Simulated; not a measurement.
# CH7FSi2: reading failed and doubtful runs

Aim: try 3 inputs for CH7FSi2 as typed, read how each ends, and find what has to change.

Program: an electronic-structure code, Gaussian basis. Level of theory: the settings change from run to run. These are calculated values, not measurements.

## 1. The relaxed structure

The geometry comes from an earlier relaxation with PBE0-D4 in a triple-zeta def2 set; it is a stationary point, not always the lowest conformer.

SMILES `C[SiH2][SiH2]F`, 11 atoms, charge 0, spin multiplicity 1.

Atoms are counted from 1 here; the program's logs count them from 0.

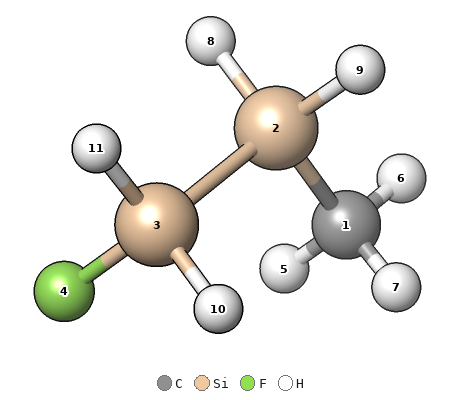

The geometry (carbon grey, silicon light orange, fluorine green, hydrogen white); atoms are numbered from 1 in the order of the file.

## 2. Input 1

File in.yaml:

```yaml
crystal:
  periodic: [false, false, false]
  atoms:
    - {symbol: C, position_ang: [-0.846486, 1.561188, 0.002818]}
    - {symbol: Si, position_ang: [-0.434975, -0.214649, 0.796141]}
    - {symbol: Si, position_ang: [1.139723, -1.280298, -0.591870]}
    - {symbol: F, position_ang: [0.628578, -1.458892, -2.122305]}
    - {symbol: H, position_ang: [-1.274288, 1.427033, -0.973376]}
    - {symbol: H, position_ang: [-1.606432, 2.062431, 0.655725]}
    - {symbol: H, position_ang: [0.030689, 2.116566, 0.015708]}
    - {symbol: H, position_ang: [-1.620202, -1.024618, 0.825841]}
    - {symbol: H, position_ang: [0.145098, -0.024885, 2.132144]}
    - {symbol: H, position_ang: [2.405891, -0.519956, -0.660678]}
    - {symbol: H, position_ang: [1.498256, -2.684144, -0.088870]}
basis:
  gaussian: {orbitals: def2-TZVPP}
magnetization: {spin_polarized: true, initial_magnetization: 4}
hamiltonian: {xc: {name: BHLYP}, pseudopotentials: {relativity: scalar}}
```

On the command line:

```bash
$ dft run in.yaml --threads 4 --pin off --events-out ev --progress --plain --max-ram 10444MiB
```

What it wrote:

```text
Functional definition: BHLYP
  name "BHLYP"
  cite "Becke, J. Chem. Phys. 98, 1372 (1993) doi:10.1063/1.464304"
  cite "Becke, Phys. Rev. A 38, 3098 (1988) doi:10.1103/PhysRevA.38.3098"
  cite "Lee, Yang & Parr, Phys. Rev. B 37, 785 (1988) doi:10.1103/PhysRevB.37.785"
  parameter a = 0.5
  exchange = (1 - a)*b88_x + a*exact_x
  correlation = lyp_c
1429 factors; their error is unknown
mean field evaluation 1: about -19636.9575 eV, gradient 3.7e1 eV
mean field evaluation 2: about -19626.8929 eV, gradient 5.3e1 eV
mean field evaluation 4: about -19643.9708 eV, gradient 7.6e0 eV
mean field evaluation 8: about -19644.3720 eV, gradient 5.2e-1 eV
mean field evaluation 16: about -19644.4178 eV, gradient 3.9e-3 eV
mean field evaluation 32: about -19644.6289 eV, gradient 1.3e0 eV
mean field -19644.69363187 eV, -721.9291753197 hartree, gradient 1.2e-5 eV, S^2 6.010349; 12 other end points of the search recorded, 0 dependent functions left out
reference -19644.69384171 eV, -721.9291830310 hartree; 27, 23 occupied and 217, 221 virtual orbitals, 1429 factors
Total energy: -19644.69384171 eV, -721.9291830310 hartree
Relativity: scalar
```

Wall time 19 s (4 threads of AMD EPYC 7B13, shared host); peak memory 0.84 GiB.

**Diagnosis.** It ended without an error, which proves nothing about the input. The spin is set far too high for this molecule. Its coordinates are also moved off the relaxed structure. It asks for 4 unpaired electrons; the ground state has 0. Its energy belongs to an excited spin state, not the ground state. Cure: set initial_magnetization back to that of the ground state.

## 3. Input 2

File in.yaml:

```yaml
crystal:
  periodic: [false, false, false]
  atoms:
    - {symbol: C, position_ang: [-0.851345, 1.512436, 0.040293]}
    - {symbol: Si, position_ang: [-0.422912, -0.172684, 0.742588]}
    - {symbol: Si, position_ang: [1.155895, -1.287809, -0.582538]}
    - {symbol: F, position_ang: [0.587937, -1.444531, -2.081320]}
    - {symbol: H, position_ang: [-1.267097, 1.414962, -0.964788]}
    - {symbol: H, position_ang: [-1.589447, 2.016010, 0.668185]}
    - {symbol: H, position_ang: [0.036265, 2.145867, -0.018756]}
    - {symbol: H, position_ang: [-1.643076, -1.019796, 0.857805]}
    - {symbol: H, position_ang: [0.169316, -0.043822, 2.105659]}
    - {symbol: H, position_ang: [2.431522, -0.525886, -0.674510]}
    - {symbol: H, position_ang: [1.458242, -2.651647, -0.071918]}
basis:
  gaussian: {orbitals: def2-mTZVP, nuclear_model: gaussian}
total_charge: 4
magnetization: {spin_polarized: true, initial_magnetization: 0}
hamiltonian: {xc: {name: wB97M-V}}
```

Same command.

What it wrote, cut to the lines that bear on the results:

```text
Functional definition: wB97M-V
  name "wB97M-V"
  cite "Mardirossian & Head-Gordon, J. Chem. Phys. 144, 214110 (2016) doi:10.1063/1.4952647"
  cite "Becke, J. Chem. Phys. 107, 8554 (1997) doi:10.1063/1.475007"
  cite "Vydrov & Van Voorhis, J. Chem. Phys. 133, 244103 (2010) doi:10.1063/1.3521275"
  # Of w^i u^j: cxij and so on, Table III.
[...]
  gx(w, u) = 1 - cx + cx01*u + cx10*w
  gss(w, u) = css00 + css04*u^4 + css10*w + css20*w^2 + css43*w^4*u^3
  gos(w, u) = cos00 + cos10*w + (cos20 + cos21*u)*w^2 + (cos60 + cos61*u)*w^6
[...]
      + integral(e_c_pw_mod_opposite_spin*gos(b97_w_opposite, b97_u_opposite)) + vv10(b, c)
941 factors; integrals over basis functions are off by at most 1.1e-3 eV
332 factors; integrals over basis functions are off by at most 6.5e-6 eV
[...]
mean field -19544.71953509 eV, -718.2551950280 hartree, gradient 2.6e-6 eV, S^2 1.978931; 9 other end points of the search recorded, 0 dependent functions left out
reference -19544.71958474 eV, -718.2551968526 hartree; 23, 23 occupied and 80, 80 virtual orbitals, 941 factors
Total energy: -19544.71958474 eV, -718.2551968526 hartree
```

Run time: 34 s. Hardware: 4 threads of AMD EPYC 7B13, shared host; peak memory 0.56 GiB.

Diagnosis: It ended without an error, which proves nothing about the input. The charge is far from anything that the molecule holds. It asks for charge +4; the species has 0. Its energy belongs to another ion. Fix: type the charge that the molecule really has.

## 4. Input 3

File in.yaml:

```yaml
crystal:
  periodic: [false, false, false]
  atoms:
    - {symbol: C, position_ang: [-0.851345, 1.512436, 0.040293]}
    - {symbol: Si, position_ang: [-0.422912, -0.172684, 0.742588]}
    - {symbol: Si, position_ang: [1.155895, -1.287809, -0.582538]}
    - {symbol: F, position_ang: [0.587937, -1.444531, -2.081320]}
    - {symbol: H, position_ang: [-1.267097, 1.414962, -0.964788]}
    - {symbol: H, position_ang: [-1.589447, 2.016010, 0.668185]}
    - {symbol: H, position_ang: [0.036265, 2.145867, -0.018756]}
    - {symbol: H, position_ang: [-1.643076, -1.019796, 0.857805]}
    - {symbol: H, position_ang: [0.169316, -0.043822, 2.105659]}
    - {symbol: H, position_ang: [2.431522, -0.525886, -0.674510]}
    - {symbol: H, position_ang: [1.458242, -2.651647, -0.071918]}
basis:
  gaussian: {orbitals: "6-31G*"}
magnetization: {spin_polarized: true, initial_magnetization: 3}
hamiltonian: {xc: {name: B3LYP5}}
```

Same command.

What it wrote:

```text
Error: a molecule whose nuclei and cores have a total charge of 50 cannot have a net charge of 0 together with 3 unpaired electrons
```

It took 0.05 s on 4 threads of AMD EPYC 7B13, shared host.

Diagnosis: The program refused the input. The number of unpaired electrons doesn't fit the electron count. Cure: make charge and initial_magnetization agree: an even electron count takes an even number of unpaired electrons.

## 5. How the tries ended

| input | level | ended | cause | time |
| --- | --- | --- | --- | --- |
| 1 | BHLYP/def2-TZVPP | converged | the spin is set far too high for this molecule | 19 s |
| 2 | wB97M-V/def2-mTZVP | converged | the charge is far from anything that the molecule holds | 34 s |
| 3 | B3LYP5/6-31G* | refused | the number of unpaired electrons doesn't fit the electron count | 0.05 s |

2 converged, 1 refused. A refusal costs next to no computing time. The dangerous case is the input that converges on a wrong geometry, charge, spin, basis or grid: often only a look at the input shows it.
